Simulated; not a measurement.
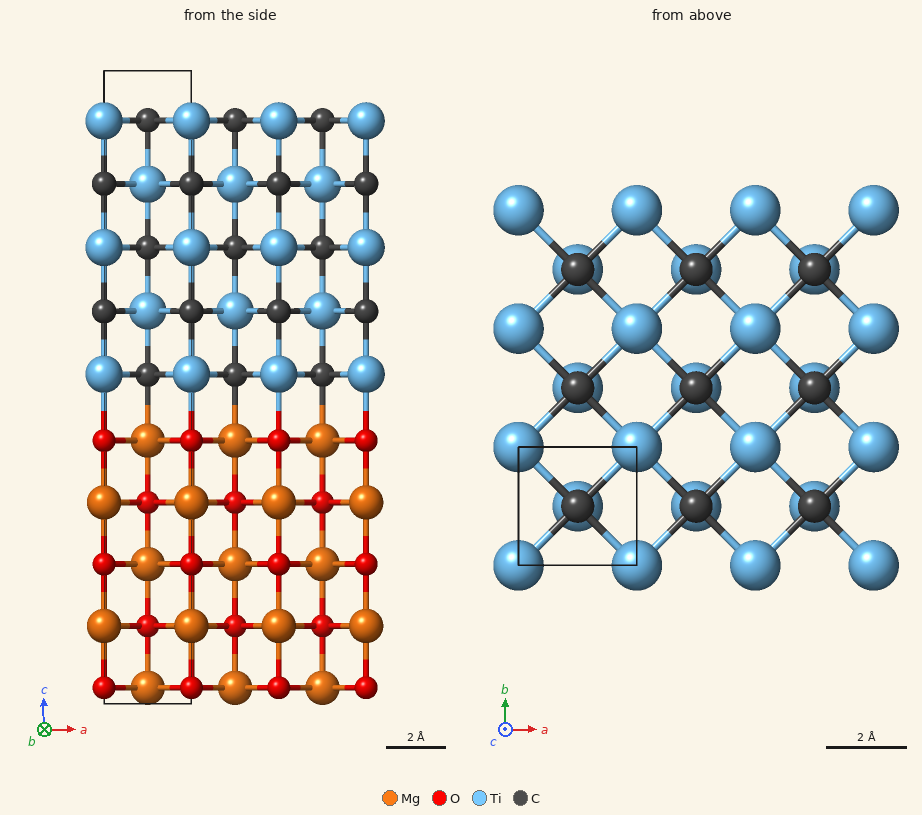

A ball-and-stick picture of a periodic stack of two materials, seen from the side and from above; the box is the simulation cell in a reduced setting, and 3×3 cells are drawn in the plane (a layer on the cell's face shows at both ends).

> Describe the two parts of the stack.

MgO (1 0 0) (Fm-3m, 10 atoms) and TiC (1 0 0) (Fm-3m, 10 atoms).

> Give the in-plane cell and the period of the stack.

The in-plane vectors are 2.98 and 2.98 Å long, those of MgO, to which TiC is strained; the stack repeats after 21.6 Å.

The atoms and the stacking vector were relaxed with DFT PBEsol, scalar-relativistic, plane waves, PAW, the in-plane cell held. The two parents, named as they started, are listed structures, not always the stable forms, and thin layers can change their stacking on relaxation.

The PBEsol cell relaxation behind this (20 atoms in its input) took 6.8 min of wall time on 2 threads of Intel Xeon Platinum 8175M (Skylake/Cascade Lake), with a peak memory of 1.4 GiB. The host was shared, and the program was a development build.
